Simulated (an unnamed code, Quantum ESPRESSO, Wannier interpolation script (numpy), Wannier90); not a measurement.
# Spin Hall response of NaBi

Wanted: a Wannier model of NaBi with spin–orbit coupling and its spin Hall conductivity.

Main program and level: unnamed code; PBE, plane waves, spinors with spin–orbit coupling; Wannier interpolation.

## 1. Set-up

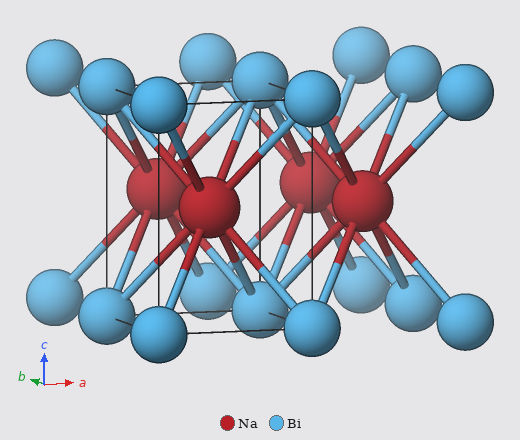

The starting structure, seen slightly off an axis (sodium red, bismuth blue). 2×2×1 cells are drawn. Some periodic images of atoms are drawn too.

The cell is taken from the Materials Project. The cell comes from a database of computed structures and need not be a phase that has been made.

## 2. SCF on spinors

A spin Hall current needs spin–orbit coupling here, so the states are spinors from the start. The run fixes the density and the energy scale for the windows of the Wannier step. A path through the zone is solved too, as a test for the model.

input.yaml reads:

```yaml
crystal:
  lattice:
    - [3.40520362, 0.0, 0.0]
    - [0.0, 3.40520362, 0.0]
    - [0.0, 0.0, 4.86713862]
  atoms:
    - { symbol: Na, position: [0.5, 0.5, 0.5] }
    - { symbol: Bi, position: [0.0, 0.0, 0.0] }
kpoints:
  mp_grid: { grid: [6, 6, 5] }
  band_path:
    path:
      - [0.0, 0.0, 0.0]
      - [0.0, 0.5, 0.0]
      - [0.5, 0.5, 0.0]
      - [0.0, 0.0, 0.0]
      - [0.0, 0.0, 0.5]
      - [0.0, 0.5, 0.5]
    npoints: 15
scf:
  occupations: { method: fermi_dirac, width: 0.05 }
  n_extra_bands: 12
  max_iter: 120
  mixing: { preconditioner: kerker }
hamiltonian:
  xc: pbe
magnetization:
  noncollinear: true
  spin_orbit: true
output:
  write_bands: true
  eigenvalues: true
checkpoint:
  write: ck
accuracy: high
```

Started as:

```console
dft run input.yaml --threads 2 --pin off --max-ram 6144MiB --backend cpu --events-out ev --progress --plain --runs-dir out
```

Numbers of over 12 decimals in the logs are rounded to 6 here.

The program printed:

```text
scf.n_extra_bands = 12 over 24 filled bands (N_el = 24.0): the run solves 36 bands
Engine: dft, aarch64-unknown-linux-gnu
Pseudopotentials: kind: paw_fr
Pseudopotential: Na, paw_fr, valence charge 9, recommended cutoff 420 eV (normal), Na.paw#standard-fr
Pseudopotential: Bi, paw_fr, valence charge 15, recommended cutoff 420 eV (normal), Bi.paw#standard-fr
Functional definition: PBE
  parameter kappa = 0.804
  parameter beta = 0.066725
  exchange = pbe_x(kappa = kappa, mu = beta*pi^2/3)
  correlation = pbe_c(beta = beta)
non-collinear run that drives no moment, with spin-orbit: no starting moment large enough to seed its density (crystal.atoms[].spin), no starting occupations that ask for one, no magnetisation constraint and no magnetic field, so the semilocal B_xc is pinned to zero
Crystal: 2 atoms, lattice volume = 56.436 Å³
Basis set: ecut = 420 eV, 1093 PW (Γ)
Bands: 36, of which v1, the nominal top of the filled ones, is band 24 counted from 1 (23 counted from 0)
Symmetry: 16 space group operations + 16 with time reversal
Magnetic group: BNS 123.340 (UNI 1000), of the structure as read, at distance tolerance 3.8e-5 Å
k-points: 30 of 180
Projection manifold: j_resolved (fully-relativistic pseudo-atomic orbitals)
Non-local potential: Na, projectors of the file, l = 0: 3, l = 1: 4, l = 2: 2
Non-local potential: Bi, projectors of the file, l = 0: 2, l = 1: 4, l = 2: 4, l = 3: 4
PAW form: soft (Blöchl's): semilocal exchange-correlation on the pseudo side does not see the compensation charge
PAW one-centre angular grid: Na, 110 points (default); XC on 185 of its mesh's 2595 points in the sphere
PAW one-centre angular grid: Bi, 590 points (default); XC on 96 Gauss nodes
Initial density: superposition of atomic densities (chi_scale 0.1, normalization cell, long waves kept (reshape's long-wave potential 0.00 eV rms))
Initial wavefunctions: pseudopotential atomic-orbital guess
Functional: x = pbe(κ = 0.804, μ = 0.219515), c = pbe(β = 0.066725)
spin=Noncollinear: Kerker preconditioning applied to the charge; magnetization (m_x, m_y, m_z) channels mix plain (no charge-response kernel on spin).
SCF iter   1: F=—  HF=-13926.062204 eV  |F-HF|=—  |Δ(HF+E_count)|=         —  Δρ=4.11e-2  dr2=1.32e0  dr2_m=0.00e0 (ungated)  ethr=3.10e-3  |M|=0.00e0 ∫|m|=0.00e0 μB  |m|>n=0.0e0 m-floor=0.0e0 τ_xc=0.0e0  β_m=0.30  ⟨swp⟩=8.3  Hψ=2961  notcnv=0  defer=32
SCF iter   2: F=—  HF=-13925.801196 eV  |F-HF|=—  |Δ(HF+E_count)|=   2.61e-1  Δρ=2.77e-2  dr2=7.81e-1  dr2_m=0.00e0 (ungated)  ethr=3.10e-3  |M|=0.00e0 ∫|m|=0.00e0 μB  |m|>n=0.0e0 m-floor=0.0e0 τ_xc=0.0e0  β_m=0.62  ⟨swp⟩=2.0  Hψ=746  notcnv=0  defer=130
SCF iter   3: F=—  HF=-13925.505510 eV  |F-HF|=—  |Δ(HF+E_count)|=   2.96e-1  Δρ=5.68e-3  dr2=5.99e-2  dr2_m=0.00e0 (ungated)  ethr=3.10e-3  |M|=0.00e0 ∫|m|=0.00e0 μB  |m|>n=0.0e0 m-floor=0.0e0 τ_xc=0.0e0  β_m=0.76  ⟨swp⟩=2.9  Hψ=934  notcnv=0  defer=130
SCF iter   4: F=—  HF=-13925.481646 eV  |F-HF|=—  |Δ(HF+E_count)|=   2.39e-2  Δρ=1.90e-3  dr2=4.16e-3  dr2_m=0.00e0 (ungated)  ethr=2.49e-4  |M|=0.00e0 ∫|m|=0.00e0 μB  |m|>n=0.0e0 m-floor=0.0e0 τ_xc=0.0e0  β_m=0.88  ⟨swp⟩=2.5  Hψ=721  notcnv=0  defer=146
SCF iter   5: F=—  HF=-13925.480754 eV  |F-HF|=—  |Δ(HF+E_count)|=   8.91e-4  Δρ=6.37e-4  dr2=3.10e-4  dr2_m=0.00e0 (ungated)  ethr=1.73e-5  |M|=0.00e0 ∫|m|=0.00e0 μB  |m|>n=0.0e0 m-floor=0.0e0 τ_xc=0.0e0  β_m=0.94  ⟨swp⟩=1.9  Hψ=596  notcnv=0  defer=146
SCF iter   6: F=—  HF=-13925.480773 eV  |F-HF|=—  |Δ(HF+E_count)|=   1.90e-5  Δρ=1.38e-4  dr2=1.17e-5  dr2_m=0.00e0 (ungated)  ethr=1.29e-6  |M|=0.00e0 ∫|m|=0.00e0 μB  |m|>n=0.0e0 m-floor=0.0e0 τ_xc=0.0e0  β_m=0.97  ⟨swp⟩=2.5  Hψ=705  notcnv=0  defer=146
SCF iter   7: F=—  HF=-13925.480772 eV  |F-HF|=—  |Δ(HF+E_count)|=   1.47e-6  Δρ=4.58e-5  dr2=1.43e-6  dr2_m=0.00e0 (ungated)  ethr=4.88e-8  |M|=0.00e0 ∫|m|=0.00e0 μB  |m|>n=0.0e0 m-floor=0.0e0 τ_xc=0.0e0  β_m=0.99  ⟨swp⟩=3.0  Hψ=833  notcnv=0  defer=146
SCF iter   8: F=—  HF=-13925.480772 eV  |F-HF|=—  |Δ(HF+E_count)|=   3.97e-7  Δρ=1.37e-5  dr2=1.62e-7  dr2_m=0.00e0 (ungated)  ethr=5.98e-9  |M|=0.00e0 ∫|m|=0.00e0 μB  |m|>n=0.0e0 m-floor=0.0e0 τ_xc=0.0e0  β_m=0.99  ⟨swp⟩=2.0  Hψ=820  notcnv=0  defer=146
SCF iter   9: F=-13925.480772 eV  HF=-13925.480772 eV  |F-HF|=4.58e-10  |Δ(HF+E_count)|=   6.95e-8  Δρ=3.09e-6  dr2=7.12e-9  dr2_m=0.00e0 (ungated)  ethr=4.17e-10  |M|=0.00e0 ∫|m|=0.00e0 μB  |m|>n=0.0e0 m-floor=0.0e0 τ_xc=0.0e0  ⟨swp⟩=9.3  Hψ=2187  notcnv=0
SCF 1 converged in 9 iterations: F = -13925.480772 eV  dr2 = 7.12e-9
  greatest PAW one-centre occupation: 0.999 electrons in one spin orbital (limit 2), on the Na atom at site 0 (counted from 0), in its partial waves of l = 0
NSCF: frozen V_eff on 76 k-points
SCF converged after 9 iterations
Magnetization: |M| = 0.0000 μB,  M = (+0.0000, +0.0000, +0.0000) μB
Absolute magnetization: 0.0000 μB (∫|m|)
  site 0: m = (+0.0000, +0.0000, +0.0000) μB, |m| = 0.0000 μB  (R = 1.40 Å)
  site 1: m = (+0.0000, +0.0000, +0.0000) μB, |m| = 0.0000 μB  (R = 1.40 Å)
Free energy (F): -13925.480772 eV
Harris-Foulkes:  -13925.480772 eV  (|F-HF|=4.58e-10)
Internal energy: -13925.468087 eV  (E = F + TS)
E sigma→0 (E₀):  -13925.474430 eV
Entropy (-TS):   -0.012685 eV (-6.343 meV/atom)
Fermi energy:    7.803886 eV
--- Per-component energies (eV) ---
  E_band       = -317.117801
  E_kinetic    = 425.701651
  E_local      = -2782.336734  (includes V_loc(G=0)·N_el)
  E_nonlocal   = 674.918011
  E_hartree    = 943.461930
  E_xc         = -190.922777
  E_vxc        = -195.060653  (∫ρ·V_xc dr)
  E_paw        = -10969.194992  (= ΣΔE_a)
  E_vpaw       = -327.265617  (= ΣTr[D̂ρ^β])
  E_aug_tail   = -0.000425  (compensation charges beyond the density's cutoff)
  E_ewald      = -2027.094751
  E_smearing   = -0.012685  (= −TS)
  E_closure    = 0.000000  (closes the sum)
  Σ components = -13925.480772   (vs F -13925.480772, Δ=0.00e0)
--- Band table (eV; the first three rows and the last of 30) ---
  k-point 0: bands = [... 20 lower, 5.5171, 5.5171, 8.1931, 8.1931, 9.8776, 9.8776, 11.5263, 11.5263, ... 8 higher]
  k-point 1: bands = [... 20 lower, 4.5288, 4.5288, 9.3157, 9.3157, 10.4418, 10.4418, 11.6001, 11.6001, ... 8 higher]
  k-point 2: bands = [... 20 lower, 3.5759, 3.5759, 9.6703, 9.6703, 11.7290, 11.7290, 13.0037, 13.0037, ... 8 higher]
  k-point 29: bands = [... 20 lower, 4.5148, 4.5148, 6.0161, 6.0161, 7.8503, 7.8503, 10.7859, 10.7859, ... 8 higher]
```

The job ended after 10 s (2 threads of Arm Neoverse V2, shared host; peak memory 0.51 GiB; 21 s of CPU time).

Reading the cycles: dr2 is the Hartree energy of the density residual (eV), the measure of convergence; HF is the Harris–Foulkes estimate of the energy, which meets the free energy F at convergence.

Numbers from this step:

* Fermi energy: 7.804 eV

The run, held to time reversal, converged; its Fermi energy lies at 7.80 eV on this program's zero.

## 3. Overlaps and projections

Hall sums need up to millions of k-points, far too many to solve directly. Wannier functions carry the Hamiltonian from a coarse mesh to any point. States in the frozen window are kept exactly on the mesh, and the wide outer window gives the s and p orbitals states to project on.

Trial orbitals: Na 3s, Na 3p, Bi 6s and Bi 6p (16 spinor functions). The windows are counted from the Fermi energy of the run before: outer to 26.8 eV above it, frozen to 3.0 eV.

input.yaml, the sections that differ from step 2:

```yaml
kpoints:
  mp_grid: { grid: [6, 6, 5] }
checkpoint:
  read: ck
output:
  wannier:
    kmesh: [4, 4, 3]
    projections:
      - { species: Na, l: s, shell: 3 }
      - { species: Na, l: p, shell: 3 }
      - { species: Bi, l: s, shell: 6 }
      - { species: Bi, l: p, shell: 6 }
    seedname: w
    disentanglement: { window: [-4.13, 34.65], frozen_window: [-4.13, 10.8] }
# crystal, scf, hamiltonian, magnetization, accuracy: as in step 2
```

The program printed:

```text
Na: the file doesn't list 3p, so it is added from the neutral free atom; the dataset's partial waves leave at most 1.8e-2 of an orbital's norm unspanned inside its sphere
[...]
Crystal: 2 atoms, lattice volume = 56.436 Å³
Basis set: ecut = 420 eV, 1093 PW (Γ)
Bands: 36, of which v1, the nominal top of the filled ones, is band 24 counted from 1 (23 counted from 0)
Symmetry: 16 space group operations + 16 with time reversal
[...]
k-points: 30 of 180
Projection manifold: j_resolved (fully-relativistic pseudo-atomic orbitals)
[...]
Stability of the state it starts from, as read at its close in the noncollinear treatment: not read negative (Ritz values of 1 − χ₀K, real part plus size of imaginary part, from 0.95 to 1.0, by its mixing steps under the symmetry group of the SCF that read it)
[...]
iter 1 solved again at ethr=9.99e-7 eV; its pass at ethr=3.10e-3 eV (dr2=2.40e-4 eV) is discarded
SCF iter   1: F=—  HF=-13925.480756 eV  |F-HF|=—  |Δ(HF+E_count)|=         —  Δρ=3.81e-6  dr2=8.63e-9  dr2_m=0.00e0 (ungated)  ethr=9.99e-7  |M|=0.00e0 ∫|m|=0.00e0 μB  |m|>n=0.0e0 m-floor=0.0e0 τ_xc=0.0e0  β_m=0.30  ⟨swp⟩=3.3  Hψ=4262  notcnv=0
eigensolver tolerance schedule: the retry pair's looser diagonalisation over-reported the residual by 27775.44 of it (diagonalisation noise at an unbounded share of the residual, at the tolerance the schedule requests for it); recorded, not acted on — ethr = c·dr2/N_el stays at c = 1.0e-1
SCF iter   2: F=—  HF=-13925.480772 eV  |F-HF|=—  |Δ(HF+E_count)|=   1.64e-5  Δρ=2.30e-6  dr2=4.83e-9  dr2_m=0.00e0 (ungated)  ethr=3.60e-11  |M|=0.00e0 ∫|m|=0.00e0 μB  |m|>n=0.0e0 m-floor=0.0e0 τ_xc=0.0e0  β_m=0.48  ⟨swp⟩=7.4  Hψ=2363  notcnv=0
SCF iter   3: F=-13925.480772 eV  HF=-13925.480772 eV  |F-HF|=2.76e-10  |Δ(HF+E_count)|=  4.58e-10  Δρ=1.46e-6  dr2=2.26e-9  dr2_m=0.00e0 (ungated)  ethr=2.01e-11  |M|=0.00e0 ∫|m|=0.00e0 μB  |m|>n=0.0e0 m-floor=0.0e0 τ_xc=0.0e0  ⟨swp⟩=1.0  Hψ=1202  notcnv=0
SCF 1 converged in 3 iterations: F = -13925.480772 eV  dr2 = 2.26e-9
[...]
NSCF: frozen V_eff on 15 k-points
WARN: eigensolver did not converge in 9 slots of this pass, the one above among them; of largest residual over every band (k=8): 2 band(s) unlocked (lowest unlocked band 34, counted from 0; max residual 1.45e-2 eV among the unlocked bands, 1.45e-2 eV over every band); of lowest unlocked band (k=0): band 34
the Wannier pass solved 15 of the 48 points of its mesh, and has the states at the others by symmetry: states obtained by the crystal's operations at points that were solved too leave a residual of 4.22e-13 eV (read by the count's bands and the next), within 1.11e-5 eV
[...]
SCF converged after 3 iterations
Magnetization: |M| = 0.0000 μB,  M = (+0.0000, +0.0000, +0.0000) μB
Absolute magnetization: 0.0000 μB (∫|m|)
  site 0: m = (+0.0000, +0.0000, +0.0000) μB, |m| = 0.0000 μB  (R = 1.40 Å)
  site 1: m = (+0.0000, +0.0000, +0.0000) μB, |m| = 0.0000 μB  (R = 1.40 Å)
Free energy (F): -13925.480772 eV
[...]
Internal energy: -13925.468087 eV  (E = F + TS)
E sigma→0 (E₀):  -13925.474430 eV
Entropy (-TS):   -0.012685 eV (-6.343 meV/atom)
Fermi energy:    7.803876 eV
[...]
--- Band table (eV; the first three rows and the last of 30) ---
  k-point 0: bands = [... 20 lower, 5.5171, 5.5171, 8.1931, 8.1931, 9.8776, 9.8776, 11.5263, 11.5263, ... 8 higher]
  k-point 1: bands = [... 20 lower, 4.5288, 4.5288, 9.3157, 9.3157, 10.4418, 10.4418, 11.6001, 11.6001, ... 8 higher]
  k-point 2: bands = [... 20 lower, 3.5759, 3.5759, 9.6703, 9.6703, 11.7290, 11.7290, 13.0037, 13.0037, ... 8 higher]
  k-point 29: bands = [... 20 lower, 4.5148, 4.5148, 6.0161, 6.0161, 7.8503, 7.8503, 10.7859, 10.7859, ... 8 higher]
```

The job ended after 29 s (2 threads; peak memory 0.63 GiB).

The run warns that some states missed the solver's threshold; the test on the path below shows whether that reached the model.

The run wrote the overlaps, projections and energies for the next step.

## 4. Berry-phase sums

The spin Berry curvature peaks sharply where spin–orbit coupling splits states near the Fermi energy, so the sum is repeated on finer meshes, and a temperature smooths the occupation step.

A script picks the subspace from the projections, lowers the spread by a short descent, and takes spin and orbital operators from the orthonormalised projections. Pairs of states closer than 0.02 eV are damped in the spin and orbital sums (the key broadening serves the optics alone). Meshes are rounded to multiples of the Wannier mesh, and the results are averaged over the point group, which imposes its zeros and equalities. The tops of the windows are set anew from the energies on the Wannier mesh. The key l_leaves_out drops the listed p shells from the orbital operator. 

berry.in reads:

```
seed = w
model = projections
fermi_energy = 7.80389
temperature = 100
threads = 2
electrons = 6
meshes = 28 28 21  60 60 45  92 92 69
reduce_mesh = true
outer_window = -4.13 34.64
frozen_window = -4.13 10.80
subspace_iterations = 15
spread_steps = 150
start = atomic
l_leaves_out = 2  # p shells of the metals
broadening = 0.1
bands_file = bands.tsv
path = 0 0 0  0 0.5 0  0.5 0.5 0  0 0 0  0 0 0.5  0 0.5 0.5
check_window = 1.5
```

Started as:

```console
python berry.py berry.in
```

The program printed:

```text
Wannier interpolation of Berry-phase quantities

 bands 78, functions 16, k-points 48 (4 4 3), neighbours 6
 states in the outer window: 50 to 58; frozen: 6 to 10
 subspace: Omega_I = 24.0206 A^2 after 15 iterations; least singular value of the projections 7.05e-02; spread descent 23 steps; share on the trial orbitals 0.9651
 total spread 37.7279 A^2
   n      centre (A)                     spread (A^2)
   1    1.7026    1.7026    2.4336     2.9901
   2    1.7026    1.7026    2.4336     2.9901
   3    1.7026    1.7026    2.4336     2.6763
   4    1.7026    1.7026    2.4336     2.6763
   5    1.7026    1.7026    2.4336     2.5224
   6    1.7026    1.7026    2.4336     2.5224
[...]
sums are averaged over 32 operations of the point group (16 with time reversal)
 Fermi level of the model for 6 electrons at 100 K: 7.7419 eV (-62 meV from the typed one)

 bands on the path within 1.5 eV of the Fermi level: miss against the run's own, r.m.s. 133.9 meV, largest 515 meV (282 levels)
 model ready after 3 s

 anomalous Hall conductivity at the Fermi level (S/cm)
   mesh            T = 0: yz          zx          xy    |  T: yz          zx          xy       seconds   points summed
   28   28   21          0.0         0.0         0.0  |         0.0         0.0         0.0       2.9     16464
   60   60   45          0.0         0.0         0.0  |         0.0         0.0         0.0       2.5     13824
   92   92   69          0.0         0.0         0.0  |         0.0         0.0         0.0       7.9     44928
 mesh 28 28 21: spin Hall z:xy x:yz y:zx     111.9     300.4     258.7; orbital     912.0     161.9     785.6; Nernst   0.000   0.000   0.000
 mesh 60 60 45: spin Hall z:xy x:yz y:zx     108.0     298.7     256.7; orbital     912.2     160.8     786.0; Nernst   0.000   0.000   0.000
 mesh 92 92 69: spin Hall z:xy x:yz y:zx     104.5     297.8     257.3; orbital     906.8     159.5     783.3; Nernst   0.000   0.000   0.000
 largest part removed by the averaging on the shifted mesh 28 28 21 (noise of model and mesh): ahc 0, shc 2, ohc 10

 at the Fermi level, T = 100 K: states below 6.001, density of states 0.477 /eV a cell
[...]
plasma energies xx yy zz (eV):    6.635    6.635    3.026
[...]
spin Hall conductivity ((hbar/e) S/cm); rows current, columns field
   x         0.0        0.0        0.0
             0.0        0.0      297.8
             0.0     -257.3        0.0
   y         0.0        0.0     -297.8
             0.0        0.0        0.0
           257.3        0.0        0.0
   z         0.0      104.5        0.0
          -104.5        0.0        0.0
             0.0        0.0        0.0
 orbital (atom-centred) Hall conductivity ((hbar/e) S/cm); rows current, columns field
   x         0.0        0.0        0.0
             0.0        0.0      159.5
             0.0     -783.3        0.0
   y         0.0        0.0     -159.5
             0.0        0.0        0.0
           783.3        0.0        0.0
   z         0.0      906.8        0.0
          -906.8        0.0        0.0
             0.0        0.0        0.0
[...]
done after 16 s
```

Elapsed: 16 s, on 2 threads; peak memory 0.2 GiB.

The model misses the run's bands near the Fermi energy by more than 50 meV r.m.s. or 400 meV, so its sums are not taken as properties.

Numbers from this step:

- least singular value of the projections: 0.07048
- miss along the path near the Fermi energy, r.m.s.: 0.1339 eV
- miss along the path near the Fermi energy, largest: 0.5152 eV

(Continued in part 2 of 2.)

[Logs and program files are shortened in this print: banners, set-up blocks, solver, clock and traceback lines can be left out without a mark of their own.]

[Logs are printed without paths, hosts, clocks, repeated set-up lines and the standing remarks that a program may print on its own settings, such as how far it seeks lower states.]

[Hosts, paths, dates, database ids (printed as entryN), source tags and the programs' standing remarks are cut or masked in the printed files.]

[Where a cell is said to come from a database of computed structures, the database is the Materials Project.]

[Lattice constants of own cells that a recipe calls measured were typed without a cited source.]

[This study's Quantum ESPRESSO runs used version 7.5.]
